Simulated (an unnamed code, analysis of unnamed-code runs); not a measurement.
## V_Ta (site 1) in monolayer Ta3SBr7: energy, spin and levels

Question: what does V_Ta (site 1) cost in monolayer Ta3SBr7, which spin state does it take, and where do its states lie against the vacuum level? Model: a cell of 44 host atoms with 1 Ta taken out, with vacuum above and below.

Program: the unnamed code. Level of theory: plane-wave PAW DFT, PBE; supercells relaxed in a periodic cell with vacuum, the primitive cell and the final single points with the Coulomb interaction cut along the normal. Results are calculated unless marked as measured.

## (1) Starting point

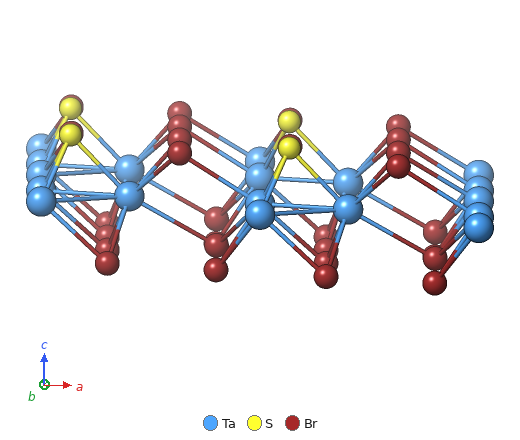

Start, viewed nearly edge on; tantalum blue, sulfur yellow, bromine red. Some periodic images of atoms are drawn too.

The cell holds 43 atoms: 11 Ta, 4 S and 28 Br. Cell: a = 14.307 Å, b = 14.308 Å, c = 34.000 Å, α = 90.0°, β = 90.0°, γ = 120.0°. It derives from Ta3SBr7 (Ta3SBr7 monolayer (from Cm)), repeated 2×2×1. Vacuum lies along c. Nearest the centre at fractional (0.500, 0.499, 0.500): S36 at 2.41 Å, Br42 at 2.57 Å, Br21 at 2.57 Å, Br29 at 2.70 Å, Br9 at 2.70 Å, Br5 at 2.84 Å, Ta35 at 2.88 Å, Ta34 at 2.88 Å.

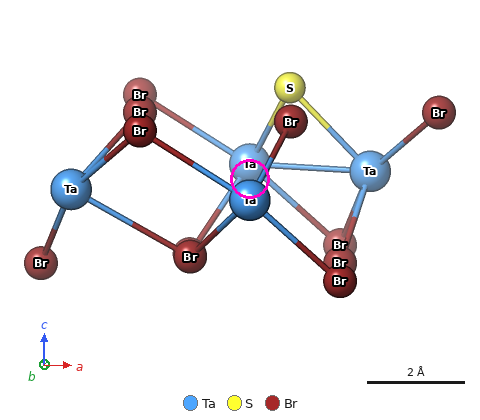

The atoms within 5 Å of the centre. A ring marks the centre wherever it is empty.

Coordinates:

```xyz
43
Lattice="14.3069 0.0000 0.0000 -7.1535 12.3909 0.0000 0.0000 0.0000 34.0000" Properties=species:S:1:pos:R:3
Ta    7.1535   -0.0107   16.9909
Ta   -1.4398    2.4833   16.9907
Ta    1.4398    2.4833   16.9907
S     0.0000    1.6521   18.7339
Br    3.5767    3.7170   15.5919
Br    3.5767    1.6327   18.4044
Br    0.0000    3.7293   15.2661
Br   -1.7713    4.7596   18.4040
Br    1.7713    4.7596   18.4040
Br    1.7993    0.6129   15.2667
Br    5.3541    0.6129   15.2667
Ta   -5.0166    8.6787   16.9907
Ta   -2.1369    8.6787   16.9907
S    -3.5767    7.8476   18.7339
Br    0.0000    9.9124   15.5919
Br    0.0000    7.8281   18.4044
Br   -3.5767    9.9247   15.2661
Br   -5.3481   10.9550   18.4040
Br   -1.8054   10.9550   18.4040
Br   -1.7774    6.8084   15.2667
Br    1.7774    6.8084   15.2667
Ta   14.3069   -0.0107   16.9909
Ta    5.7136    2.4833   16.9907
Ta    8.5933    2.4833   16.9907
S     7.1535    1.6521   18.7339
Br   10.7302    3.7170   15.5919
Br   10.7302    1.6327   18.4044
Br    7.1535    3.7293   15.2661
Br    5.3821    4.7596   18.4040
Br    8.9248    4.7596   18.4040
Br    8.9528    0.6129   15.2667
Br   12.5076    0.6129   15.2667
Ta   10.7302    6.1848   16.9909
Ta    2.1369    8.6787   16.9907
Ta    5.0166    8.6787   16.9907
S     3.5767    7.8476   18.7339
Br    7.1535    9.9124   15.5919
Br    7.1535    7.8281   18.4044
Br    3.5767    9.9247   15.2661
Br    1.8054   10.9550   18.4040
Br    5.3481   10.9550   18.4040
Br    5.3761    6.8084   15.2667
Br    8.9309    6.8084   15.2667
```

The cell's shortest repeat is 14.3 Å.

## (2) The perfect sheet

One layer is cut from the bulk crystal and relaxed, atoms and in-plane cell, with the Coulomb interaction cut along the normal so that the layer doesn't feel its images.

File cell/input.yaml:

```yaml
crystal:
  lattice:
    - [7.124917, 0.0, 0.0]
    - [-3.562458, 6.171752, 0.0]
    - [0.0, 0.0, 27.451891]
  atoms:
    - { symbol: Ta, position: [1.0, 0.0, 0.4995555] }
    - { symbol: Ta, position: [5.89e-05, 0.4001183, 0.4993848] }
    - { symbol: Ta, position: [0.4000594, 0.4001183, 0.4993848] }
    - { symbol: S, position: [0.1337168, 0.2674337, 0.5628717] }
    - { symbol: Br, position: [0.8001418, 0.6002836, 0.448797] }
    - { symbol: Br, position: [0.6316602, 0.2633203, 0.5511661] }
    - { symbol: Br, position: [0.3011948, 0.6023896, 0.4371283] }
    - { symbol: Br, position: [0.1367289, 0.7683003, 0.5513026] }
    - { symbol: Br, position: [0.6315713, 0.7683003, 0.5513026] }
    - { symbol: Br, position: [0.3012393, 0.0980379, 0.4374501] }
    - { symbol: Br, position: [0.7967987, 0.0980379, 0.4374501] }
  periodic: [true, true, false]
basis:
  ecutwfc: 420
  xc_grid: 2
hamiltonian:
  xc: pbe
kpoints:
  mp_grid: { grid: [6, 6, 1] }
scf:
  occupations: { method: fermi_dirac, width: 0.02 }
  max_iter: 60
relax:
  f_tol: 0.005
  max_steps: 60
  cell: {}
output:
  forces: true
checkpoint:
  write: "../cell.run"
  compress: false
  write_wavefunctions: false
  write_every: 100000
```

The run is started by

```bash
$ dft run input.yaml --threads 4 --pin off --max-ram 10362MiB --backend cpu --events-out ev --progress --plain --runs-dir out
```

Numbers of over 12 decimals in the logs are rounded to 6 here.

Log:

```text
[... repeated set-up lines and file paths are left out, and long positions are rounded to six places ...]
Warning: crystal.periodic: the lattice vector that does not repeat stood 0.000° off the slab's normal, 27.452 Å along it as the deck builds it. [...]
crystal.periodic: the lattice vector that does not repeat stood 0.000° off the slab's normal, 27.452 Å along it as the deck builds it. [...]
Engine: dft, aarch64-unknown-linux-gnu
Pseudopotentials: kind: paw
Pseudopotential: Ta, paw, valence charge 13, recommended cutoff 420 eV (normal), Ta.paw
Pseudopotential: S, paw, valence charge 6, recommended cutoff 420 eV (normal), S.paw
Pseudopotential: Br, paw, valence charge 7, recommended cutoff 420 eV (normal), Br.paw
Functional definition: PBE
  parameter kappa = 0.804
  parameter beta = 0.066725
  exchange = pbe_x(kappa = kappa, mu = beta*pi^2/3)
  correlation = pbe_c(beta = beta)
Crystal: 11 atoms, lattice volume = 1350.144 Å³
Basis set: ecut = 420 eV, 26385 PW (Γ), exchange–correlation on 96×96×432 points (8 copies of the dense FFT grid, shifted against one another)
Bands: 58, of which v1, the nominal top of the filled ones, is band 47 counted from 1 (46 counted from 0)
Symmetry: 2 space group operations
Space group: Cm (ITA 8), of the structure as read, at distance tolerance 1.1e-4 Å
k-points: 13 of 36 (time reversal used)
Non-local potential: Ta, projectors of the file, l = 0: 3, l = 1: 2, l = 2: 2, l = 3: 1
Non-local potential: S, projectors of the file, l = 0: 2, l = 1: 2, l = 2: 2
Non-local potential: Br, projectors of the file, l = 0: 2, l = 1: 2, l = 2: 2
PAW form: soft (Blöchl's): semilocal exchange-correlation on the pseudo side does not see the compensation charge
PAW one-centre angular grid: Ta, 590 points (default); XC on 64 Gauss nodes
PAW one-centre angular grid: S, 110 points (default); XC on 64 Gauss nodes
PAW one-centre angular grid: Br, 110 points (default); XC on 64 Gauss nodes
Initial density: superposition of atomic densities (neutral atoms: chi_scale 0, normalization atom), corrected by the library's trained network
Initial wavefunctions: pseudopotential atomic-orbital guess
Functional: x = pbe(κ = 0.804, μ = 0.219515), c = pbe(β = 0.066725)
SCF iter   1: F=—  HF=-50191.282436 eV  |F-HF|=—  |Δ(HF+E_count)|=         —  Δρ=2.46e-3  dr2=9.98e-2  ethr=1.77e-3  ⟨swp⟩=11.3  Hψ=4458  notcnv=0  defer=18
preconditioner: auto → Resta (q_TF=auto, 1.750 Å⁻¹)  ε∞=1.9  [insulator: Δε(μ)=0.939 eV  Ē_g=8.932 eV  σ=0.020 eV  W_gap=1.00  n_scr=94 (ndim 8)  ℏωp=8.5 eV  f_vac=0.768  D(μ)=0.00/eV (n_scr^D=0)  ε∞_Penn≈1.9  vacuum switching on, ρ_ref=5.8e-3 e/Å³]
[...]
basis re-selected at this cell: Δ(F+E_penalty+E_count) = -3.088e-4 eV, ΔP = +0.000 N/m vs the last step (what re-selecting the basis moved, of the pressure what is left beyond the Pulay correction that the steps carried, after the strain that the cell walked [...]
SCF converged after 8 iterations
Free energy (F): -50191.297581 eV
Harris-Foulkes:  -50191.297581 eV  (|F-HF|=1.76e-8)
Internal energy: -50191.297581 eV  (E = F + TS)
E sigma→0 (E₀):  -50191.297581 eV
Fermi energy:    -4.679367 eV
--- Per-component energies (eV) ---
  E_band       = -1936.932629
  E_kinetic    = 2137.270345
  E_local      = -115867.443273  (includes V_loc(G=0)·N_el)
  E_nonlocal   = 564.004371
  E_hartree    = 56538.110706
  E_xc         = -2601.211249
  E_vxc        = -1421.190587  (∫ρ·V_xc dr)
  E_paw        = -41517.299628  (= ΣΔE_a)
  E_vpaw       = -425.795527  (= ΣTr[D̂ρ^β])
  E_aug_tail   = 0.000455  (compensation charges beyond the density's cutoff)
  E_ewald      = 50555.270692
  E_smearing   = -0.000000  (= −TS)
  E_closure    = 0.000000  (closes the sum)
  Σ components = -50191.297581   (vs F -50191.297581, Δ=0.00e0)
--- Forces (eV/Å), atoms counted from 1 ---
  atom   1  Ta     0.00000000     0.00140698     0.00015337
  atom   2  Ta     0.00163515    -0.00063429     0.00047756
  atom   3  Ta    -0.00163515    -0.00063429     0.00047756
  atom   4  S     -0.00000000    -0.00079138     0.00198896
  atom   5  Br     0.00000000     0.00056564    -0.00343184
  atom   6  Br    -0.00000000    -0.00394465    -0.00058755
  atom   7  Br     0.00000000     0.00454780     0.00088008
  atom   8  Br     0.00343160     0.00148816    -0.00019268
  atom   9  Br    -0.00343160     0.00148816    -0.00019268
  atom  10  Br     0.00359686    -0.00174587     0.00021324
  atom  11  Br    -0.00359686    -0.00174587     0.00021324
  max |Σ_I F_I| component: 7.62e-7 eV/Å
--- 2D stress c σ (N/m, compression-positive) ---
        0.001266      -0.000000       0.000000
       -0.000000      -0.000955       0.000000
        0.000000       0.000000      -0.000000
  P = ½ c Tr σ = 0.0002 N/m
--- Relaxed structure (5 steps of the walk, 4 accepted, 1 SCFs on fresh bases) ---
  F+E_penalty+E_count = -50191.29758067 eV   max|allowed force component| = 4.548e-3 eV/Å   (the final SCF, on the basis selected at the relaxed cell)
  cell:  # Å, volume = 1360.7595 Å³
    - [7.153469, -2.897665645254953e-7, 0]
    - [-3.576734, 6.195448, 0]
    - [0, 0, 30.703788]
  atoms:
    - { symbol: Ta, position: [0.999139, -0.001721, 0.446824] }
    - { symbol: Ta, position: [-0.000869, 0.400820, 0.446818] }
    - { symbol: Ta, position: [0.401689, 0.400820, 0.446818] }
    - { symbol: S, position: [0.133336, 0.266672, 0.503591] }
    - { symbol: Br, position: [0.799977, 0.599955, 0.401258] }
    - { symbol: Br, position: [0.631763, 0.263526, 0.492859] }
    - { symbol: Br, position: [0.300967, 0.601935, 0.390648] }
    - { symbol: Br, position: [0.136501, 0.768238, 0.492847] }
    - { symbol: Br, position: [0.631737, 0.768238, 0.492847] }
    - { symbol: Br, position: [0.300999, 0.098928, 0.390666] }
    - { symbol: Br, position: [0.797929, 0.098928, 0.390666] }
```

The job ended after 2.9 min (4 threads of Arm Neoverse V1, shared host; peak memory 2.3 GiB).

The in-plane vectors went from 7.125 and 7.126 Å, as in the bulk, to 7.153 and 7.154 Å; the layer is 3.47 Å thick between its outer atoms.

## (3) Does the sheet stay flat and symmetric?

The defect-free supercell is relaxed from atoms displaced by 0.08 Å at random. A buckling or a charge-density wave of the sheet itself would otherwise be counted to the defect.

File pristine.relax/input.yaml:

```yaml
crystal:
  lattice:
    - [14.3069389977, -5.795e-07, 0.0]
    - [-7.1534689969, 12.3908952672, 0.0]
    - [0.0, 0.0, 15.0]
  atoms:
    - { symbol: Ta, position: [0.4995696694, -0.0008606613, 0.4993946536] }
    - { symbol: Ta, position: [-0.0004342961, 0.2004102279, 0.4993824328] }
    - { symbol: Ta, position: [0.200844524, 0.2004102279, 0.4993824328] }
    - { symbol: S, position: [0.0666679023, 0.1333358046, 0.615592588] }
[... 34 atom lines left out ...]
    - { symbol: Br, position: [0.8158815501, 0.6317631002, 0.5936243599] }
    - { symbol: Br, position: [0.6504836655, 0.800967331, 0.384407412] }
    - { symbol: Br, position: [0.5682504185, 0.8841191404, 0.5935999752] }
    - { symbol: Br, position: [0.8158687219, 0.8841191404, 0.5935999752] }
    - { symbol: Br, position: [0.6504995756, 0.549464233, 0.3844441582] }
    - { symbol: Br, position: [0.8989646574, 0.549464233, 0.3844441582] }
basis:
  ecutwfc: 420
  xc_grid: 2
hamiltonian:
  xc: pbe
kpoints:
  mp_grid: { grid: [1, 1, 1] }
scf:
  occupations: { method: fermi_dirac, width: 0.01 }
  max_iter: 60
output:
  forces: true
relax:
  f_tol: 0.015
  max_steps: 100
  random_displacement: { amplitude: 0.08, seed: 721 }
```

Log:

```text
[...]
Crystal: 44 atoms, lattice volume = 2659.137 Å³
Basis set: ecut = 420 eV, 51933 PW (Γ), exchange–correlation on 192×192×216 points (8 copies of the dense FFT grid, shifted against one another)
Bands: 232, of which v1, the nominal top of the filled ones, is band 188 counted from 1 (187 counted from 0)
Symmetry: 1 space group operations
k-points: 1
[...]
SCF iter   1: F=—  HF=-200763.798317 eV  |F-HF|=—  |Δ(HF+E_count)|=         —  Δρ=3.86e-3  dr2=6.48e-1  ethr=1.77e-3  ⟨swp⟩=7.0  Hψ=1010  notcnv=0  defer=10
[...]
SCF iter  11: F=-200763.718095 eV  HF=-200763.718096 eV  |F-HF|=2.65e-7  |Δ(HF+E_count)|=   9.80e-7  Δρ=4.13e-6  dr2=8.49e-7  ethr=1.50e-9  ⟨swp⟩=4.0  Hψ=699  notcnv=0
SCF 1 converged in 11 iterations: F = -200763.718095 eV  dr2 = 8.49e-7
[...]
- { symbol: Br, position: [0.399094, 0.050477, 0.383887] }
    - { symbol: Ta, position: [0.499765, 0.500169, 0.498502] }
    - { symbol: Ta, position: [-0.000123, 0.701501, 0.498495] }
    - { symbol: Ta, position: [0.201164, 0.701479, 0.498544] }
    - { symbol: S, position: [0.066938, 0.634403, 0.614684] }
    - { symbol: Br, position: [0.400336, 0.801125, 0.405300] }
[...]
- { symbol: Ta, position: [0.999714, 0.000121, 0.498461] }
    - { symbol: Ta, position: [0.499770, 0.201465, 0.498528] }
    - { symbol: Ta, position: [0.701116, 0.201580, 0.498527] }
    - { symbol: S, position: [0.566907, 0.134398, 0.614699] }
[...]
- { symbol: Ta, position: [0.999869, 0.500196, 0.498531] }
    - { symbol: Ta, position: [0.499888, 0.701529, 0.498498] }
    - { symbol: Ta, position: [0.701079, 0.701406, 0.498447] }
    - { symbol: S, position: [0.566964, 0.634357, 0.614646] }
[...]
- { symbol: Br, position: [0.568485, 0.885159, 0.592853] }
    - { symbol: Br, position: [0.816120, 0.885079, 0.592786] }
    - { symbol: Br, position: [0.650703, 0.550402, 0.383798] }
    - { symbol: Br, position: [0.899207, 0.550496, 0.383895] }
[key lines of the parts left out:]
SCF converged after 3 iterations
Free energy (F): -200764.997223 eV
Fermi energy:    0.537473 eV
```

Run time: 72 s. Hardware: 4 threads; peak memory 2.3 GiB.

At the zone centre alone the symmetric supercell lies within 5 meV an atom of the primitive cell's dense mesh.

It returns to the energy of the symmetric cell, so the symmetric sheet is kept as the host.

## (4) Band edges against the vacuum level

With the interaction cut along the normal, the potential far from the sheet is the zero of energy, so band edges and defect states of different cells share one scale, as long as a cell has no dipole along the normal.

File host/input.yaml:

```yaml
crystal:
  lattice:
    - [7.1534694989, -2.898e-07, 0.0]
    - [-3.5767344985, 6.1954476336, 0.0]
    - [0.0, 0.0, 34.0]
  atoms:
    - { symbol: Ta, position: [0.9991393387, -0.0017213226, 0.4997329354] }
    - { symbol: Ta, position: [-0.0008685922, 0.4008204559, 0.4997275439] }
    - { symbol: Ta, position: [0.4016890481, 0.4008204559, 0.4997275439] }
    - { symbol: S, position: [0.1333358046, 0.2666716092, 0.55099673] }
    - { symbol: Br, position: [0.7999773229, 0.5999546458, 0.458584091] }
    - { symbol: Br, position: [0.6317631002, 0.2635262003, 0.5413048646] }
    - { symbol: Br, position: [0.300967331, 0.6019346619, 0.44900327] }
    - { symbol: Br, position: [0.1365008369, 0.7682382808, 0.5412941067] }
    - { symbol: Br, position: [0.6317374439, 0.7682382808, 0.5412941067] }
    - { symbol: Br, position: [0.3009991511, 0.098928466, 0.4490194816] }
    - { symbol: Br, position: [0.7979293148, 0.098928466, 0.4490194816] }
  periodic: [true, true, false]
basis:
  ecutwfc: 420
  xc_grid: 2
hamiltonian:
  xc: pbe
kpoints:
  mp_grid: { grid: [2, 2, 1] }
  band_path: { path: [VBM, CBM], npoints: 1 }
scf:
  occupations: { method: fixed }
  max_iter: 60
output:
  forces: true
  eigenvalues: true
  write_potential: true
  volumetric_format: npy
```

Log:

```text
[...]
Crystal: 11 atoms, lattice volume = 1506.844 Å³
Basis set: ecut = 420 eV, 29339 PW (Γ), exchange–correlation on 96×96×480 points (8 copies of the dense FFT grid, shifted against one another)
Bands: 58, of which v1, the nominal top of the filled ones, is band 47 counted from 1 (46 counted from 0)
Symmetry: 2 space group operations
[...]
k-points: 3 of 4
[...]
SCF iter   1: F=—  HF=-50191.239012 eV  |F-HF|=—  |Δ(HF+E_count)|=         —  Δρ=2.37e-3  dr2=9.68e-2  ethr=1.77e-3  ⟨swp⟩=8.0  Hψ=867  notcnv=0  defer=26
[...]
SCF iter  10: F=-50191.238510 eV  HF=-50191.238510 eV  |F-HF|=6.48e-8  |Δ(HF+E_count)|=   3.34e-7  Δρ=1.09e-6  dr2=1.97e-8  ethr=1.06e-10  ⟨swp⟩=32.3  Hψ=2369  notcnv=0
SCF 1 converged in 10 iterations: F = -50191.238510 eV  dr2 = 1.97e-8
[...]
NSCF: frozen V_eff on 13 k-points
[...]
SCF converged after 10 iterations
Free energy (F): -50191.238510 eV
[...]
Internal energy: -50191.238510 eV  (E = F + TS)
E sigma→0 (E₀):  -50191.238510 eV
Fermi energy:    -5.117304 eV
[...]
--- Forces (eV/Å), atoms counted from 1 ---
  atom   1  Ta     0.00000000     0.00203439    -0.00085939
  atom   2  Ta     0.00215186    -0.00097259    -0.00052035
  atom   3  Ta    -0.00215186    -0.00097259    -0.00052035
  atom   4  S     -0.00000000    -0.00079904    -0.01740068
  atom   5  Br     0.00000000     0.00056839    -0.00537574
  atom   6  Br    -0.00000000    -0.00161662    -0.00773128
  atom   7  Br     0.00000000     0.00185246     0.01612111
  atom   8  Br     0.00142659     0.00034386    -0.00734387
  atom   9  Br    -0.00142659     0.00034386    -0.00734387
  atom  10  Br     0.00125338    -0.00040694     0.01548880
  atom  11  Br    -0.00125338    -0.00040694     0.01548880
  max |Σ_I F_I| component: 3.18e-5 eV/Å
--- Band table (eV) ---
[...]
[... further k-points left out ...]
  ° read free of the cell's end (the report's vacuum.weakly_bound_levels)
```

Wall time 77 s (4 threads); peak memory 2.5 GiB; 5 min of CPU time.

The band edges were searched for over the zone, on the density of this mesh. The valence top lies 5.12 eV and the conduction bottom 4.25 eV below the vacuum level: a gap of 0.87 eV.

(Part 1 of 3 ends here.)

[Logs are printed without paths, hosts, clocks, repeated set-up lines and the standing remarks that a program may print on its own settings, such as how far it seeks lower states.]

[Hosts, paths, dates, database ids (printed as entryN), source tags and the programs' standing remarks are cut or masked in the printed files.]

[Maps of the electrostatic potential energy from the unnamed code leave out the sawtooth potential of an applied field or a dipole correction, so their vacuum need not be flat.]
